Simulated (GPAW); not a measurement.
## How the form of the self-energy moves the gap of Ga2O3 (C2/m)

Aim: compare treatments of exchange, screening and correlation for the gap of Ga2O3 (C2/m).

Method: PBE and many-body steps on it, plane waves, in GPAW 26.7.0.

**What was measured.**

- Gap 4.96 eV: direct optical gap from Tauc plot, film annealed at 800 C; UV-Vis transmission and reflection, Tauc plot; film (80 nm PE-ALD film on sapphire, annealed in O2 at 800 C for 15 min) on sapphire (“Investigation of Ga2O3-Based Deep Ultraviolet Photodetectors Using Plasma-Enhanced Atomic Layer Deposition System”, 2020, pmc:7662978).

- Gap 4.88 eV: optical direct gap from Tauc plot; optical transmission, Tauc plot; film (as-deposited 50 nm PLD film, (-201) oriented) on c-plane sapphire (“beta-phase (AlxGa1-x)2O3 thin film with Al composition more than 70%”, 2020, arxiv:2005.05799).

- Gap 4.5 eV: optical absorption edge from ellipsometry; spectroscopic ellipsometry; film (oxidised 75 nm GaSe layer, annealed at 800 C in oxygen) on Al2O3 (“Thin Ga2O3 Layers by Thermal Oxidation of van der Waals GaSe Nanostructures for Ultraviolet Photon Sensing”, 2024, pmc:11320379).

- Gap 5.04 eV: direct optical gap from Tauc plot; UV-vis transmittance; 300 K; film (two-step MBE film, (-201) oriented) on c-sapphire (“Structural and surface characterizations of 2D β-In2Se3/3D β-Ga2O3 heterostructures grown on c-Sapphire substrates by molecular beam epitaxy”, 2024, pmc:10907755).

- Gap 4.91 eV: direct optical gap from Tauc plot, O2-annealed; optical transmittance, Tauc extrapolation; film (RF-sputtered polycrystalline film, 120 nm, annealed at 800 C for 40 min in O2) on 4H-SiC (“Influence of Annealing Atmosphere on the Characteristics of Ga2O3/4H-SiC n-n Heterojunction Diodes”, 2020, pmc:7013600).

This is a selection; 6 further reports are not listed.

## (1) The structure

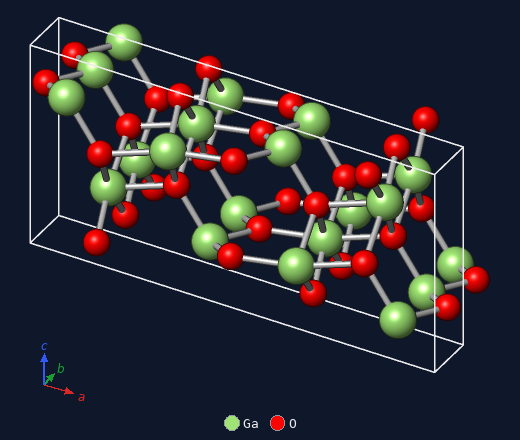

Start, viewed slightly off an axis; gallium green, oxygen red. 1×2×1 cells are drawn. This picture shows the conventional cell, with its axes. Some periodic images of atoms are drawn too.

Structure file:

```xyz
10
Lattice="6.1070 -1.5185 0.0000 6.1070 1.5185 0.0000 -1.3860 0.0000 5.6300" Properties=species:S:1:pos:R:3 pbc="T T T"
Ga    0.0041    0.0000    4.4736
Ga   10.8240    0.0000    1.1564
Ga    7.6096    0.0000    1.7679
Ga    3.2184    0.0000    3.8621
O     1.8570    0.0000    0.6182
O     8.9710    0.0000    5.0118
O     1.3361    0.0000    3.1708
O     9.4919    0.0000    2.4592
O     5.7013    0.0000    1.4447
O     5.1267    0.0000    4.1853
```

The cell and positions come from the Crystallography Open Database and are kept as given unless a step says otherwise.

## (2) Empty states on the mesh, 4×4×4 mesh, 134 bands

This step: GPAW 26.7.0; DFT, PBE, plane waves, PAW.

The sums over transitions need many empty states on a uniform mesh; this step solves for them.

run.py

```python
import json
import numpy as np
from gpaw.mpi import world
from gpaw import GPAW

calc = GPAW('gs.gpw').fixed_density(kpts={'size': (4, 4, 4), 'gamma': True},
    nbands=156,
    convergence={'bands': 134},
    txt='nscf.txt')
calc.write('full.gpw', mode='all')
res = {}
kpts = calc.get_ibz_k_points()
res['kpts'] = kpts
res['eigenvalues'] = [calc.get_eigenvalues(kpt=k) for k in range(len(kpts))]
res['n_electrons'] = calc.get_number_of_electrons()

if world.rank == 0:
    with open('result.json', 'w') as f:
        json.dump(res, f, default=lambda x: x.tolist())
```

Started as:

```sh
$ mpirun -n 4 gpaw python run.py
```

Numbers of over 12 decimals in the logs are rounded to 6 here.

What it wrote:

```text
Diagonalizing LCAO Hamiltonian
Converting LCAO to pw mode
convergence criteria:
- Maximum integral of absolute [eigenst]ate change: 4e-08 eV^2 / valence electron
maximum number of iterations: 100

SCF iterations
|iter     |     time |      energy | eigst |  dens |
|iter:   1|  |             | +3.95 |       |
|iter:   2|  |             | +2.69 |       |
|iter:   3|  |             | +1.58 |       |
[...]
|iter:  12|  |             | -6.83 |       |
|iter:  13|  |             | -7.22 |       |
|iter:  14|  |             | -7.79c|       |
SCF steps: 14
  __  _  _
 | _ |_)|_||  |
 |__||  | ||/\| - 26.7.0

Input parameters:
  mode=PW(ecut=600.0),
  convergence={'bands': 134},
  gpts=array([36, 36, 35]),
  kpts=MonkhorstPack(size=(4, 4, 4), gamma=True),
  maxiter=100,
  nbands=156,
  occupations=Occupations(name='fermi-dirac', width=0.001, fixmagmom=False),
  parallel={},
  xc=XC(name='PBE')
# Writing to full.gpw (mode='all')
  [... matrices ...]

timing:  # [seconds]
  Total: 0.091  # ━━━━━━━━━━━━━━━━━━━━━━━━━━━━━━━━━━━━━━━━━━━━━━━━━━━━━━━━━━━
```

It took 2.5 min on 4 MPI ranks of Arm Neoverse V1, shared host; peak memory 1.3 GiB.

This step gave:

* gap: 2.431 eV
* k of the valence top: 0.5, 0.5, 0.5
* k of the conduction bottom: 0, 0, 0
* least direct gap: 2.460 eV
* k points computed: 24
* lowest point of the top converged band, above the valence top: 51.5475 eV

On this mesh the gap is 2.431 eV.

## (3) G0W0, Godby-Needs plasmon pole

G0W0 replaces the xc potential by the self-energy, built once from these orbitals. Only a window of levels is corrected, while the sums run over the empty bands that the input names.

This step: G0W0 with a vertex from the rALDA kernel on PBE, plane waves, PAW.

run.py

```python
import json
import numpy as np
from gpaw.mpi import world
from gpaw.response.g0w0 import G0W0

gw = G0W0('full.gpw',
    filename='gw',
    kpts=[0, 23],
    bands=(22, 26),
    ecut=65,
    nbands=124,
    integrate_gamma='WS',
    ppa=True,
    xc='rALDA',
    fxc_mode=None,
    fxc_modes=['GWP', 'GWS', 'GWG'],
    do_GW_too=True)
gw.calculate()
res = {mode: {k: v for k, v in r.items() if k != 'sigma_eskwn'}
       for mode, r in gw.all_results.items()}

if world.rank == 0:
    with open('result.json', 'w') as f:
        json.dump(res, f, default=lambda x: x.tolist())
```

Started as:

```sh
$ mpirun -n 4 gpaw python run.py
```

What it wrote:

```text
Using integrator: PointIntegrator
FrequencyGridDescriptor(from 0.000+0.000j to 0.000+27.211j eV, 2 points)
Nonperiodic BCs:  [False False False]
Using integrator: PointIntegrator
FrequencyGridDescriptor(from 0.000+0.000j to 0.000+27.211j eV, 2 points)
Nonperiodic BCs:  [False False False]
  ___  _ _ _
 |   || | | |
 | | || | | |
 |__ ||_____|
 |___|

BZ k-points: Symmetries present (total): 4

  [... matrices ...]
64 k-points: 4 x 4 x 4 Monkhorst-Pack grid + [1/8,1/8,1/8]
24 k-points in the irreducible part of the Brillouin zone
       k-points in crystal coordinates                weights
   0:     0.00000000    0.00000000    0.00000000          1/64
   1:     0.00000000    0.00000000    0.25000000          2/64
   2:     0.00000000    0.00000000    0.50000000          1/64
   3:     0.25000000   -0.25000000    0.00000000          2/64
   4:     0.25000000   -0.25000000    0.25000000          4/64
   5:     0.25000000   -0.25000000    0.50000000          2/64
   6:     0.25000000    0.00000000   -0.25000000          4/64
   7:     0.25000000    0.00000000    0.00000000          4/64
   8:     0.25000000    0.00000000    0.25000000          4/64
   9:     0.25000000    0.00000000    0.50000000          4/64
          ...
  23:     0.50000000    0.50000000    0.50000000          1/64

Distributing spins, k-points and bands (1 x 2 x 4) over 4 processes
Number of blocks: 1

Quasi particle states:
k-points (IBZ indices): [0, 23]
Band range: (22, 26)
  [... matrices ...]
Computational parameters:
Plane wave cut-off: 65 eV
Number of bands: 124
Coulomb cutoff: None
Broadening: 0.1 eV

fxc modes: GW, GWG, GWP, GWS
Kernel: rALDA
Using Godby-Needs plasmon-pole approximation:
  Fitting energy: i*E0, E0 = 1.000 Hartree
Summing all q:

Calculating screened Coulomb potential
No Coulomb truncation
FrequencyGridDescriptor(from 0.000+0.000j to 0.000+27.211j eV, 2 points)
Removing empty qpoint cache files...

Calculating chi0 body with:
    Ground state adapter containing:
    Number of spins: 1
    Number of kpoints: 64
    Number of irreducible kpoints: 24
    Number of completely occupied states: 24
    Number of partially occupied states: 24
    Occupied states memory: 16.611328125 M / cpu

    Linear response parametrization:
    q_c: [0.0, 0.0, 0.0]
    Number of frequency points: 2
    Planewave cutoff: 65.0
    Number of bands: 124
    Number of planewaves: 113
    Broadening (eta): 1e-06
    comm.size: 4
    kncomm.size: 4
    blockcomm.size: 1

    Memory estimate of potentially large arrays:
        chi0_wGG: 0.389679 M / cpu
Integrating chi0 body.

Symmetries of q_c:
    Direct symmetries (Uq -> q): 4
    Indirect symmetries (TUq -> q): 0
In total 4 allowed symmetries.

  [... matrices ...]
24 groups of equivalent kpoints. 62.5% reduction.

Integral kind: response function
Integrating chi0 head and wings.

Symmetries of q_c:
    Direct symmetries (Uq -> q): 4
    Indirect symmetries (TUq -> q): 0
In total 4 allowed symmetries.

  [... matrices ...]
24 groups of equivalent kpoints. 62.5% reduction.

Integral kind: response function wings
Negative densities found! (magnitude 816.585559)
These will be reset to 1E-12 elec/bohr^3)
Calculating rALDA kernel at 65.0 eV cutoff
q point 0 complete
q point 1 complete
q point 2 complete
q point 3 complete
q point 4 complete
q point 5 complete
q point 6 complete
q point 7 complete
q point 8 complete
q point 9 complete
q point 10 complete
[... the further q-points ...]

Results:
f:      Occupation numbers
eps:     KS-eigenvalues [eV]
vxc:     KS vxc [eV]
exx:     Exact exchange [eV]
sigma:   Self-energies [eV]
dsigma:  Self-energy derivatives
Z:       Renormalization factors
qp:      QP-energies [eV]

k-point 0 (0): (0.000, 0.000, 0.000)                GWP
band       f     eps     vxc     exx   sigma  dsigma       Z      qp
                                                                  GWP
  22   1.000   4.721 -21.138 -26.645   5.093  -0.288   0.776   4.400
  23   1.000   4.994 -21.523 -27.160   5.233  -0.286   0.777   4.679
  24   0.000   7.453 -16.695 -12.320  -2.828  -0.189   0.841   8.754
  25   0.000  10.774 -17.097 -11.614  -3.296  -0.209   0.827  12.583
                                                                  GWS
  22   1.000   4.721 -21.138 -26.645   4.630  -0.249   0.801   4.019
  23   1.000   4.994 -21.523 -27.160   4.728  -0.247   0.802   4.264
[...]
GWG
[...]
GW
[...]
k-point 1 (23): (0.500, 0.500, 0.500)                GWP
band       f     eps     vxc     exx   sigma  dsigma       Z      qp
                                                                  GWP
[...]
GWS
[...]
GWG
[...]
GW
[...]
23   1.000   5.022 -21.086 -26.888   5.080  -0.270   0.788   4.453
  24   0.000  10.249 -18.334 -13.231  -2.924  -0.201   0.833  12.063
  25   0.000  10.403 -17.538 -12.342  -3.041  -0.204   0.831  12.193
```

Run time: 24 min. Hardware: 4 MPI ranks; peak memory 9.2 GiB; 1.6 h of CPU time.

This step gave:

| Property | Result |
| --- | --- |
| gap with the vertex in the polarisability | 4.071 eV |
| gap with the vertex in the self-energy | 4.694 eV |
| gap with the vertex in both | 4.435 eV |
| G0W0 gap on the points computed | 4.349 eV |
| least direct G0W0 gap on the computed points | 4.349 eV |
| Z at the valence top | 0.7877 |
| Z at the conduction bottom | 0.8469 |
| starting gap on the mesh | 2.431 eV |
| k of the valence top | 0.5, 0.5, 0.5 |
| k of the conduction bottom | 0, 0, 0 |

The gap on the mesh goes from 2.43 eV to 4.35 eV, a correction of +1.92 eV.

## (4) G0W0 with rALDA vertex

Edit run.py of step 3 so:

```diff
@@ -9,4 +9,4 @@
     bands=(22, 26),
-    ecut=65,
-    nbands=124,
+    ecut=39,
+    nbands=57,
     integrate_gamma='WS',
@@ -14,5 +14,3 @@
     xc='rALDA',
-    fxc_mode=None,
-    fxc_modes=['GWP', 'GWS', 'GWG'],
-    do_GW_too=True)
+    fxc_mode='GWG')
 gw.calculate()
```

Started as:

```sh
$ mpirun -n 4 gpaw python run.py
```

What it wrote:

```text
Using integrator: PointIntegrator
FrequencyGridDescriptor(from 0.000+0.000j to 0.000+27.211j eV, 2 points)
Nonperiodic BCs:  [False False False]
Using integrator: PointIntegrator
FrequencyGridDescriptor(from 0.000+0.000j to 0.000+27.211j eV, 2 points)
Nonperiodic BCs:  [False False False]
  ___  _ _ _
 |   || | | |
 | | || | | |
 |__ ||_____|
 |___|

BZ k-points: Symmetries present (total): 4

  [... matrices ...]
64 k-points: 4 x 4 x 4 Monkhorst-Pack grid + [1/8,1/8,1/8]
24 k-points in the irreducible part of the Brillouin zone
       k-points in crystal coordinates                weights
   0:     0.00000000    0.00000000    0.00000000          1/64
   1:     0.00000000    0.00000000    0.25000000          2/64
   2:     0.00000000    0.00000000    0.50000000          1/64
[...]
9:     0.25000000    0.00000000    0.50000000          4/64
          ...
  23:     0.50000000    0.50000000    0.50000000          1/64

Distributing spins, k-points and bands (1 x 2 x 4) over 4 processes
Number of blocks: 1

Quasi particle states:
k-points (IBZ indices): [0, 23]
Band range: (22, 26)
  [... matrices ...]
Computational parameters:
Plane wave cut-off: 39 eV
Number of bands: 57
Coulomb cutoff: None
Broadening: 0.1 eV

fxc modes: GWG
Kernel: rALDA
Using Godby-Needs plasmon-pole approximation:
  Fitting energy: i*E0, E0 = 1.000 Hartree
Summing all q:

Calculating screened Coulomb potential
No Coulomb truncation
FrequencyGridDescriptor(from 0.000+0.000j to 0.000+27.211j eV, 2 points)
Removing empty qpoint cache files...

Calculating chi0 body with:
    Ground state adapter containing:
    Number of spins: 1
    Number of kpoints: 64
    Number of irreducible kpoints: 24
    Number of completely occupied states: 24
    Number of partially occupied states: 24
[...]
Linear response parametrization:
    q_c: [0.0, 0.0, 0.0]
    Number of frequency points: 2
    Planewave cutoff: 39.0
    Number of bands: 57
    Number of planewaves: 63
    Broadening (eta): 1e-06
    comm.size: 4
    kncomm.size: 4
    blockcomm.size: 1

    Memory estimate of potentially large arrays:
        chi0_wGG: 0.121124 M / cpu
Integrating chi0 body.

Symmetries of q_c:
    Direct symmetries (Uq -> q): 4
    Indirect symmetries (TUq -> q): 0
In total 4 allowed symmetries.

  [... matrices ...]
24 groups of equivalent kpoints. 62.5% reduction.

Integral kind: response function
Integrating chi0 head and wings.

Symmetries of q_c:
    Direct symmetries (Uq -> q): 4
    Indirect symmetries (TUq -> q): 0
In total 4 allowed symmetries.

  [... matrices ...]
24 groups of equivalent kpoints. 62.5% reduction.

Integral kind: response function wings
Negative densities found! (magnitude 816.585559)
These will be reset to 1E-12 elec/bohr^3)
Calculating rALDA kernel at 39.0 eV cutoff
q point 0 complete
q point 1 complete
q point 2 complete
[...]
q point 9 complete
q point 10 complete
[... the further q-points ...]

Results:
f:      Occupation numbers
eps:     KS-eigenvalues [eV]
vxc:     KS vxc [eV]
exx:     Exact exchange [eV]
sigma:   Self-energies [eV]
dsigma:  Self-energy derivatives
Z:       Renormalization factors
qp:      QP-energies [eV]

k-point 0 (0): (0.000, 0.000, 0.000)                GWG
band       f     eps     vxc     exx   sigma  dsigma       Z      qp
                                                                  GWG
  22   1.000   4.721 -21.138 -26.645   4.695  -0.263   0.792   4.078
  23   1.000   4.994 -21.523 -27.160   4.763  -0.259   0.794   4.299
  24   0.000   7.453 -16.695 -12.320  -2.419  -0.170   0.855   9.125
[...]
k-point 1 (23): (0.500, 0.500, 0.500)                GWG
band       f     eps     vxc     exx   sigma  dsigma       Z      qp
                                                                  GWG
[...]
24   0.000  10.249 -18.334 -13.231  -2.593  -0.191   0.840  12.356
  25   0.000  10.403 -17.538 -12.342  -2.688  -0.192   0.839  12.506
```

Run time: 7.4 min. Hardware: 4 MPI ranks; peak memory 4.7 GiB.

This step gave:

| Item | Value |
| --- | --- |
| quasiparticle gap on the points computed | 4.811 eV |
| least direct quasiparticle gap on the computed points | 4.826 eV |
| Z at the valence top | 0.7902 |
| Z at the conduction bottom | 0.8547 |
| starting gap on the mesh | 2.431 eV |
| k of the valence top | 0.5, 0.5, 0.5 |
| k of the conduction bottom | 0, 0, 0 |

Against G0W0 in GPAW (4×4×4 mesh, 124 bands, screening to 65 eV, Godby-Needs plasmon pole), the gap moves by +0.462 eV.

## (5) The runs together

Times are wall times on 4 MPI ranks of Arm Neoverse V1, shared host, good to a factor of about two.

```csv
run,mesh,bands,screening cutoff (eV),DFT gap (eV),gap on the mesh (eV),direct (eV),time
"G0W0, Godby-Needs plasmon pole",4×4×4,124,65,2.431,4.349,4.349,24 min
G0W0 with rALDA vertex,4×4×4,57,39,2.431,4.811,4.826,7.4 min
```

## (6) Outcome

```yaml
g0w0_godby_needs_plasmon_pole: 4.349 eV
g0w0_with_ralda_vertex: 4.811 eV
known_limits: not at the basis limit; no spin-orbit coupling
```

In words: G0W0 with rALDA vertex: +0.462 eV against G0W0, Godby-Needs plasmon pole, at other bands or cutoff, so not like for like. With the rALDA kernel as a vertex the gap is 4.07 eV (in the polarisability), 4.69 eV (in the self-energy) and 4.44 eV (in both), against 4.35 eV without. Against experiment, by G0W0, Godby-Needs plasmon pole: the direct gap of 4.35 eV lies −0.61 eV from the measured 4.96 eV (direct, on sapphire, 2020); the direct gap of 4.35 eV lies −0.53 eV from the measured 4.88 eV (direct, on c-plane sapphire, 2020); the gap of 4.35 eV lies −0.15 eV from the measured 4.5 eV (optical, on Al2O3, 2024); the direct gap of 4.35 eV lies −0.69 eV from the measured 5.04 eV (direct, 300 K, on c-sapphire, 2024); the direct gap of 4.35 eV lies −0.56 eV from the measured 4.91 eV (direct, on 4H-SiC, 2020). An exciton line or allowed optical edge lies below the quasiparticle gap by the binding energy; a forbidden edge can push the onset above it. These are gaps on the mesh, at modest bands and cutoff. The calculation has static nuclei and no excitons; a measured gap holds zero-point and thermal motion, which mostly lowers it. Bands and cutoff are finite, so the gap is not at the basis limit. The miss can reach some tenths of an eV and take either sign; the mesh is an error of its own. These stock PAW sets were not made for GW; the filled d or f shell of Ga lies in the frozen core, which bears on start and correction. In the G0W0 runs levels were corrected at 2 k points alone, so a gap called «on the mesh» is the least over those, and an edge elsewhere would be missed. Mesh or cutoff lie under what a gap needs, so these runs test behaviour and cost; their gaps are not to be quoted. The many-body steps are scalar-relativistic: spin-orbit coupling is not in them.

[Paths, hosts, dates, memory and timing lines, banners, echoed tables and standing remarks are left out of the program output.]

[Logs are printed without paths, hosts, clocks, repeated set-up lines and the standing remarks that a program may print on its own settings, such as how far it seeks lower states.]

[Runs of the session that timed out or met a known fault of the program may be left out.]

[Hosts, paths, dates, database ids (printed as entryN), source tags and the programs' standing remarks are cut or masked in the printed files.]
